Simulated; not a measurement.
# LiTi₂O₄: crystal structure

LiTi₂O₄ (space group Fd3̄m, No. 227), with a = 8.387 Å. This is the relaxed structure, by r²SCAN.

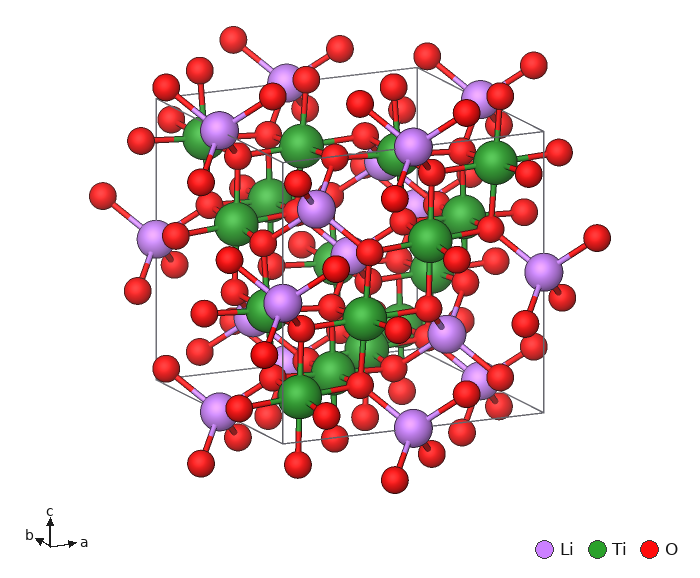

The frame is the conventional cell. Atoms beyond the cell are drawn where they complete the neighbours of those inside.

Each Li has four O neighbours, 2.00 Å away, at the corners of a regular tetrahedron. Each Ti has six O neighbours, 2.00 Å away, at the corners of a distorted octahedron. No two LiO₄ tetrahedra have an atom in common. The TiO₆ octahedra share edges with one another. Each O is bound to one Li and three Ti. The bonds link all atoms into one three-dimensional net.

The conventional cell holds 8 formula units in 590.0 Å³, which makes a density of 3.75 g/cm³.

Measured cost: 64 s on 4 threads of AMD EPYC 9R14 (Zen 4), shared host (cell relaxation, r2SCAN, spin-polarised, LiTi2O4, 14 atoms, k-mesh 8×8×8, cutoff 500 eV).
